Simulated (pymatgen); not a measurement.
# Simulated neutron powder pattern of TaS₂

TaS₂ is trigonal, space group P3̄m1 (No. 164). This is a computed pattern, not a measured one: kinematic neutron intensities for neutrons of 1.225 Å from 0° to 80°, with the atoms at rest, nuclear scattering alone. Lines under 0.5 % of the strongest are left out.

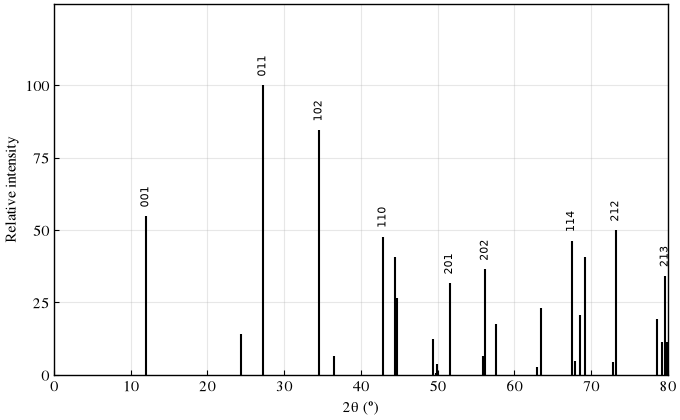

## Questions

1. What d belongs to the highest line, at 2θ = 27.25°?
2. Where would the line at 56.22° stand with neutrons of 1.54 Å?
3. (110) stands at 42.90° and (001) at 12.00°. What are a and c of this trigonal cell?

## Answers

1. d = λ / (2 sin θ) = 1.2250 / (2 × sin 13.625°) = 2.600 Å; the planes are (011).
2. The spacing stays at 1.300 Å, so sin θ = 1.54 / (2 × 1.300) = 0.5923 and 2θ = 72.6°.
3. (110) gives a = d√(4(h² + hk + k²)/3) = 1.675 × 2.000 = 3.35 Å; (001) gives c = d = 5.860 Å.

The run (pymatgen, neutron powder pattern, TaS2) took 2.5 s on 1 thread of Arm Neoverse N1, shared host.
